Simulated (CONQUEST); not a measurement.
# BeTe: converge calculation

System: BeTe (4 atoms in the cell).
Method: Kohn-Sham DFT of a periodic cell, LDA, PseudoDojo NC LDA, no spin polarisation (CONQUEST 1.3).

The structure derives from an entry of the Crystallography Open Database. It belongs to a series of runs on one base structure; here: basis = SZ.

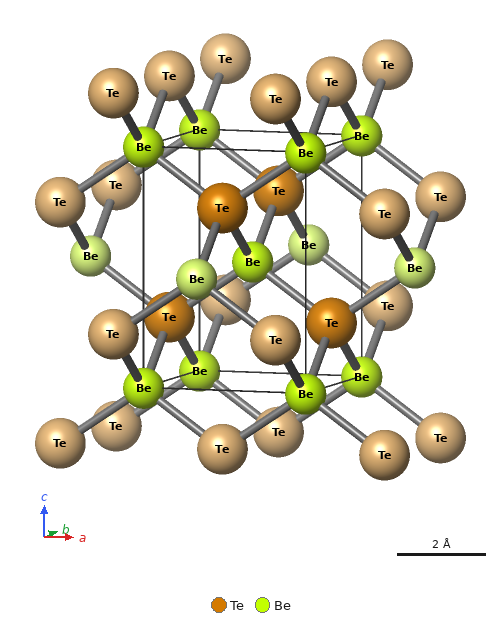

Fig. 1: The input geometry (ball-and-stick view of the cell of the calculation, seen slightly off an axis; neighbours outside the cell are drawn fainter).

### Input
```
IO.Title BeTe
IO.Coordinates coords.dat
IO.FractionalAtomicCoords T
IO.Iprint 2
IO.Iprint_init 1
General.NumberOfSpecies 2
General.PseudopotentialType hamann
AtomMove.TypeOfRun static
AtomMove.FullStress T
Grid.GridCutoff 120
DM.SolutionMethod diagon
Diag.MPMesh T
Diag.GammaCentred T
Diag.MPMeshX 5
Diag.MPMeshY 5
Diag.MPMeshZ 4
Diag.kT 0.00183747
minE.SCTolerance 1e-6
SC.MaxIters 100
IO.AtomChargeOutput T
%block ChemicalSpeciesLabel
1 127.600 Te
2 9.010 Be
%endblock
```

Run as:
```bash
OMP_NUM_THREADS=1 Conquest
```

### Output
```
Simulation cell dimensions:     7.4028 a0 x     7.4028 a0 x    10.4691 a0

      Atomic coordinates (a0)
         Atom         X         Y         Z  Species
            1    3.6128    7.3868    7.9137        1
            2    7.3142    3.6854    2.6791        1
            3    3.6848    3.7691    5.1909        2
            4    7.3862    0.0677   10.4254        2

         Monkhorst-Pack mesh:   5 x   5 x   4 gamma-centred
        This calculation includes non-local pseudopotentials,
         with a maximum core radius of      8.12093677

    Job title: BeTe
    Job to be run: static calculation

    Ground state search:
      Support functions represented with PAO basis
      1:1 PAO to SF mapping
      Non-spin-polarised electrons
      Solving for the K matrix using diagonalisation
      Using Fermi-Dirac smearing

    Integration grid size:     40 x   40 x   60

    Integration grid spacing:  0.185 a0 x 0.185 a0 x 0.174 a0

    Number of species:  2
    --------------------------------------------------------
    |   #  mass (au)  Charge (e)  SF Rad (a0)  NSF  Label  |
    --------------------------------------------------------
    |   1    127.600      16.000        7.218    9  Te     |
    |   2      9.010       4.000        8.328    2  Be     |
    --------------------------------------------------------
          SCF tolerance:                 0.00000100
          SCF iterations:               100

    LibXC version:  6. 2. 2
    Using the LDA functional Slater exchange
    Using the LDA functional Perdew & Wang

           radial cut-off to be used is taken to be max PAO cut-off radius for this species:    6.869827

           greatest ang. mom. for making density from PAOs:  2

           radial cut-off to be used is taken to be max PAO cut-off radius for this species:    8.120937

           greatest ang. mom. for making density from PAOs:  0
    Minimum blocs/proc is     1500. Maximum blocs/proc is     1500
    set_atom_dens: In set_atomic_density, electrons :      40.000000000000
 matrix_size & matrix_size_padH =           22          22

    Screened ion int: energy:    -167.721138732226 Ha

    new_SC_potl: Starting.  Tolerance:  0.10000E-05

    PulayMixSC: Starting Pulay mixing, A_up =  0.500 A_dn =  0.500
    PulayMixSC: Spin non-polarised calculation.
          Harris-Foulkes Energy            :      -236.615726993314439 Ha
          (TS=0 as O(N) or entropic contribution is negligible)
          DFT Total Energy                 :      -236.523152355865960 Ha
          Total number of electrons        :        39.999999999999602
    PulayMixSC: Pulay iteration     1 residual:              0.31163E-02
          Harris-Foulkes Energy            :      -236.551240877586451 Ha
          (TS=0 as O(N) or entropic contribution is negligible)
          DFT Total Energy                 :      -236.538094206498357 Ha
          Total number of electrons        :        40.000015349352132
    PulayMixSC: Pulay iteration     2 residual:              0.11791E-02
          Harris-Foulkes Energy            :      -236.540510933142116 Ha
          (TS=0 as O(N) or entropic contribution is negligible)
          DFT Total Energy                 :      -236.540500057463930 Ha
          Total number of electrons        :        40.000026470585844
    PulayMixSC: Pulay iteration     3 residual:              0.52685E-04
          Harris-Foulkes Energy            :      -236.540501061414943 Ha
          (TS=0 as O(N) or entropic contribution is negligible)
          DFT Total Energy                 :      -236.540500428896763 Ha
          Total number of electrons        :        40.000028274592232
    PulayMixSC: Pulay iteration     4 residual:              0.85970E-05
          Harris-Foulkes Energy            :      -236.540500544616151 Ha
          (TS=0 as O(N) or entropic contribution is negligible)
          DFT Total Energy                 :      -236.540500544122466 Ha
          Total number of electrons        :        40.000028250267739
    PulayMixSC: Pulay iteration     5 residual:              0.38338E-06
    PulayMixSC: Reached SCF tolerance of  0.38338E-06 after      5 iterations
      | Number of electrons      =        40.000028
      |* band energy as 2Tr[K.H] =       -49.858014747675092 Ha
      |  screened ion-ion energy =      -167.721138732226080 Ha
      |  Ha correction           =        -2.005649988012897 Ha
      |  XC correction           =       -16.955697393556495 Ha
      |* Harris-Foulkes energy   =      -236.540500544616151 Ha
      |* DFT total energy        =      -236.540500544122466 Ha
      |  estimated accuracy      =        -0.000000000493685 Ha

    force: Forces on atoms (Ha/a0)
    force:  Atom   X              Y              Z
    force:     1   0.0077109640   0.0063468018  -0.0093991917
    force:     2   0.0077109640   0.0063468018  -0.0093991917
    force:     3  -0.0076210345  -0.0061243140   0.0092950009
    force:     4  -0.0076210345  -0.0061243140   0.0092950009

    force: Maximum force :        0.00939919(Ha/a0) on atom         2 in z direction
    force: Force Residual:        0.01360276 Ha/a0
    force: Total stress:        -23.30496213     0.09270384     1.73728218 GPa
                             0.09270384   -18.36688775    -1.66154728
                             1.73728218    -1.66154728   -20.59114005
    force: Average pressure:     20.75432998 GPa

    force: Finished force
    get_E_and_F: Change in energy during last step of electronic optimisation:  0.51680E-06

    BIBLIOGRAPHY: Please consider citing the following references in the conquest.bib file

    CONQUEST:         Bowler2002pt, Miyazaki2004, Nakata2020
    Basis:            Bowler2019
    DM:               Bowler:2006xr
    Pseudopotentials: Hamann2013, Bowler2019
    XC references from LibXC:
      P. A. M. Dirac.,  Math. Proc. Cambridge Philos. Soc. 26, 376 (1930)
```

### File coords.dat
```
    7.4027593919     0.0000000000     0.0000000000
    0.0000000000     7.4027593919     0.0000000000
    0.0000000000     0.0000000000    10.4690827304
4
  0.4880340000   0.9978420000   0.7559090000 1 T T T
  0.9880340000   0.4978420000   0.2559090000 1 T T T
  0.4977660000   0.5091430000   0.4958290000 2 T T T
  0.9977660000   0.0091430000   0.9958290000 2 T T T
```

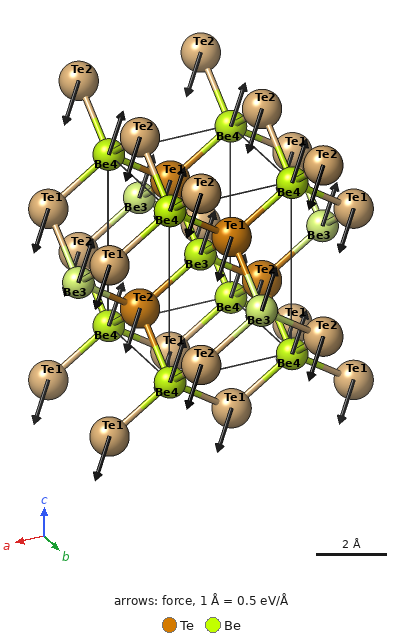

Fig. 2: Forces on the atoms as black arrows (ball-and-stick view of the cell of the calculation, seen at an oblique angle; neighbours outside the cell are drawn fainter; atoms are numbered from 1 in the order of the input). The largest act on Te1, Te2 (0.71 eV/Å); Be3, Be4 (0.69 eV/Å). The geometry is not a stationary point of this energy.

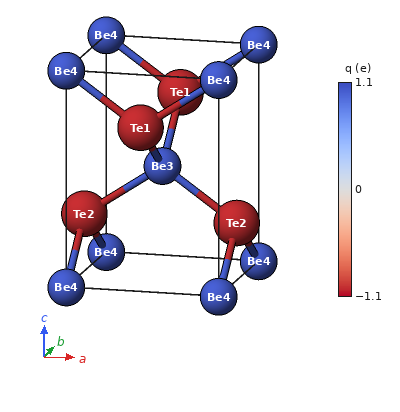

Fig. 3: Mulliken charges, as the colour of each atom (ball-and-stick view of the cell of the calculation, seen slightly off an axis; atoms are numbered from 1 in the order of the input). By element: Te −1.01 and Be +1.01 e.

### Summary

```csv
quantity,value
outcome,converged
space group (tolerance 0.01 Å),Cm (8)
electrons treated,40
free energy,−6436.5949 eV
Fermi energy of the self-consistent step,−2.935 eV
gap on the k-point mesh,3.19 eV
pressure,20.75 GPa
largest force (length of the vector),0.705 eV/Å
hardware,"1 thread of Intel Xeon @ 2.60GHz (Ice Lake), 24 GiB of memory available, shared host"
wall time,9.9 s
peak memory,0.28 GiB
```

Points of doubt noted for this run: small atomic basis. The cell is under a pressure of 21 GPa at this level, so it is not at its equilibrium volume.
